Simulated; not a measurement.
# The cluster Li₃Te+: one molecule under many settings

How do the results and run time of the cluster Li₃Te+ respond when the settings are drawn wide?

Method: the settings change from run to run; program: unnamed code, Gaussian basis.

2 further runs of the same task are left out: 2 set aside as unsound or not needed. Runs told in other sessions of the task aren't counted.

## 1. The relaxed structure

An earlier PBE0-D4 in a triple-zeta def2 set relaxation fixed the geometry. Te takes a core potential in def2 sets; no spin-orbit term is included.

4 atoms, charge 1, spin multiplicity 1.

Atoms are counted from 1 here; the program's logs count them from 0.

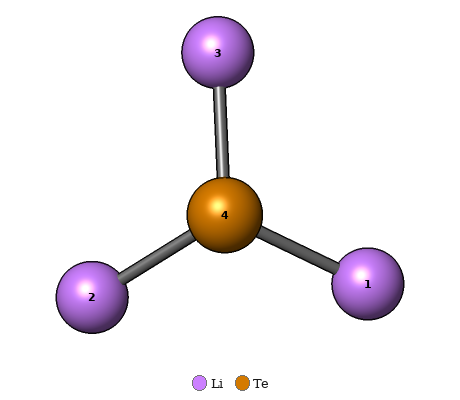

The geometry (lithium purple, tellurium orange); atoms are numbered from 1 in the order of the file.

Geometry (Å):

```xyz
4
Li3Te
Li   -2.11850    0.70829   -0.91137
Li    0.03892   -1.46631    1.91537
Li    2.01925    1.14096   -0.66331
Te    0.06031   -0.38293   -0.34070
```

## 2. PBE-QIDH/def2-mTZVPP

Set apart from the defaults: charge +2, multiplicity 2, coordinates scaled by 1.05.

in.yaml reads:

```yaml
crystal:
  periodic: [false, false, false]
  atoms:
    - {symbol: Li, position_ang: [-2.224423, 0.743704, -0.956942]}
    - {symbol: Li, position_ang: [0.040868, -1.539629, 2.011141]}
    - {symbol: Li, position_ang: [2.120216, 1.198008, -0.696480]}
    - {symbol: Te, position_ang: [0.063329, -0.402072, -0.357730]}
basis:
  gaussian: {orbitals: def2-mTZVPP}
total_charge: 2
magnetization: {spin_polarized: true, initial_magnetization: 1}
hamiltonian: {xc: {name: PBE-QIDH}}
output: {forces: true}
```

Started as:

```console
> dft run in.yaml --threads 4 --pin off --events-out ev --progress --plain --max-ram 3916MiB
```

The log of the run (excerpt; [...] marks lines left out):

```text
Functional definition: PBE-QIDH
  name "PBE-QIDH"
  cite "Brémond, Sancho-García, Pérez-Jiménez & Adamo, J. Chem. Phys. 141, 031101 (2014) doi:10.1063/1.4890314"
  cite "Perdew, Burke & Ernzerhof, Phys. Rev. Lett. 77, 3865 (1996) doi:10.1103/PhysRevLett.77.3865"
[...]
863 factors; integrals over basis functions are off by at most 1.0e-4 eV
[...]
mean field -7884.40497679 eV, -289.7465386554 hartree, gradient 5.1e-6 eV, S^2 0.755280; 4 other end points of the search recorded, 0 dependent functions left out
4 core orbitals not correlated: weight in the atoms' cores, before any rotation towards them, 1.000 or more for the frozen orbitals, at most 0.000 for the correlated occupied ones
reference -7884.40499312 eV, -289.7465392555 hartree; 12, 11 occupied and 53, 54 virtual orbitals, 863 factors
second order -5.65152682 eV of doubles, -0.00000000 eV of singles
[...]
Total energy: -7886.28883539 eV, -289.8157691821 hartree
Atom 0 at    -2.224423     0.743704    -0.956942 Å, force    -0.468013     0.082448    -0.276052 eV/Å
Atom 1 at     0.040868    -1.539629     2.011141 Å, force     0.021080    -0.410456     0.364640 eV/Å
Atom 2 at     2.120216     1.198008    -0.696480 Å, force     0.470185     0.180620    -0.219871 eV/Å
Atom 3 at     0.063329    -0.402072    -0.357730 Å, force    -0.023252     0.147388     0.131282 eV/Å
Dipole moment:    -0.163021     1.034844     0.920741 e Å
```

Wall time 2.8 s (4 threads of Arm Neoverse V2, shared host).

Largest force 0.550 eV/Å, ⟨S²⟩ 0.755.

## 3. wPBEh/def2-mTZVPP

This run has atoms shaken by 0.08 Å.

in.yaml reads:

```yaml
crystal:
  periodic: [false, false, false]
  atoms:
    - {symbol: Li, position_ang: [-2.167393, 0.710617, -0.892691]}
    - {symbol: Li, position_ang: [0.056836, -1.519569, 1.939115]}
    - {symbol: Li, position_ang: [2.079196, 1.022999, -0.658144]}
    - {symbol: Te, position_ang: [0.077411, -0.286625, -0.431394]}
basis:
  gaussian: {orbitals: def2-mTZVPP}
total_charge: 1
hamiltonian: {xc: {name: wPBEh}}
output: {forces: true}
```

Launched as before.

The log of the run (excerpt; [...] marks lines left out):

```text
Functional definition: wPBEh
  name "wPBEh"
  cite "Heyd, Scuseria & Ernzerhof, J. Chem. Phys. 118, 8207 (2003) doi:10.1063/1.1564060"
  cite "Krukau, Vydrov, Izmaylov & Scuseria, J. Chem. Phys. 125, 224106 (2006) doi:10.1063/1.2404663"
  cite "Heyd & Scuseria, J. Chem. Phys. 120, 7274 (2004) doi:10.1063/1.1668634"
  cite "Ernzerhof & Perdew, J. Chem. Phys. 109, 3313 (1998) doi:10.1063/1.476928"
  cite "Perdew, Burke & Ernzerhof, Phys. Rev. Lett. 77, 3865 (1996) doi:10.1103/PhysRevLett.77.3865"
  parent pbe
[...]
863 factors; integrals over basis functions are off by at most 1.0e-4 eV
89 factors; integrals over basis functions are off by at most 4.9e-6 eV
[...]
mean field -7904.43094251 eV, -290.4824793214 hartree, gradient 1.2e-5 eV, S^2 0.000000; 0 other end points of the search recorded, 0 dependent functions left out
[...]
reference -7904.43098874 eV, -290.4824810205 hartree; 16, 16 occupied and 53, 53 virtual orbitals, 863 factors
Total energy: -7904.43098874 eV, -290.4824810205 hartree
Atom 0 at    -2.167393     0.710617    -0.892691 Å, force    -0.028859     0.054264    -0.021435 eV/Å
Atom 1 at     0.056836    -1.519569     1.939115 Å, force     0.003671     0.233599    -0.456423 eV/Å
Atom 2 at     2.079196     1.022999    -0.658144 Å, force     0.440546     0.334832    -0.067633 eV/Å
Atom 3 at     0.077411    -0.286625    -0.431394 Å, force    -0.415358    -0.622695     0.545490 eV/Å
Dipole moment:    -0.169698     0.548530     0.971476 e Å
```

Wall time 0.85 s (4 threads of Arm Neoverse V2, shared host).

Largest force 0.926 eV/Å.

## 4. B3LYP5/def2-mTZVP

Options: coordinates scaled by 1.12, high accuracy.

in.yaml reads:

```yaml
crystal:
  periodic: [false, false, false]
  atoms:
    - {symbol: Li, position_ang: [-2.372718, 0.793284, -1.020738]}
    - {symbol: Li, position_ang: [0.043592, -1.642271, 2.145217]}
    - {symbol: Li, position_ang: [2.261564, 1.277875, -0.742912]}
    - {symbol: Te, position_ang: [0.067551, -0.428877, -0.381579]}
basis:
  gaussian: {orbitals: def2-mTZVP}
total_charge: 1
hamiltonian: {xc: {name: B3LYP5}}
accuracy: high
scf: {omitted_lower_state_checks: [starts]}
```

Same command.

The log of the run (excerpt; [...] marks lines left out):

```text
Functional definition: B3LYP5
  name "B3LYP5"
  cite "Stephens, Devlin, Chabalowski & Frisch, J. Phys. Chem. 98, 11623 (1994) doi:10.1021/j100096a001"
  cite "Becke, Phys. Rev. A 38, 3098 (1988) doi:10.1103/PhysRevA.38.3098"
  cite "Lee, Yang & Parr, Phys. Rev. B 37, 785 (1988) doi:10.1103/PhysRevB.37.785"
  cite "Vosko, Wilk & Nusair, Can. J. Phys. 58, 1200 (1980) doi:10.1139/p80-159"
[...]
1273 factors; integrals over basis functions are off by at most 2.5e-9 eV
[...]
mean field -7904.84870819 eV, -290.4978319271 hartree, gradient 1.5e-8 eV, S^2 0.000000; 0 other end points of the search recorded, 0 dependent functions left out
reference -7904.84874929 eV, -290.4978334375 hartree; 16, 16 occupied and 44, 44 virtual orbitals, 1273 factors
Total energy: -7904.84874929 eV, -290.4978334375 hartree
Checks for a lower state left out: starts
```

Wall time 1.2 s (4 threads of Arm Neoverse V2, shared host).

## 5. All runs side by side

| level | charge | multiplicity | geometry | functions | energy (eV) | time |
| --- | --- | --- | --- | --- | --- | --- |
| PBE-QIDH/def2-mTZVPP | 2 | 2 | scaled | 69 | -7886.289 | 2.8 s |
| wPBEh/def2-mTZVPP | 1 | 1 | shaken | 69 | -7904.431 | 0.85 s |
| B3LYP5/def2-mTZVP | 1 | 1 | scaled | 60 | -7904.849 | 1.2 s |

## 6. What came out

| quantity | value |
| --- | --- |
| runs | 3 |
| quickest | wPBEh/def2-mTZVPP, 0.85 s |
| slowest | PBE-QIDH/def2-mTZVPP, 2.8 s |

In words: The runs differ in state or geometry as well as level, so their energies can't be set against each other. Run time spans a factor of 3, from wPBEh/def2-mTZVPP to PBE-QIDH/def2-mTZVPP. The jobs differ in tasks and options as well as level.
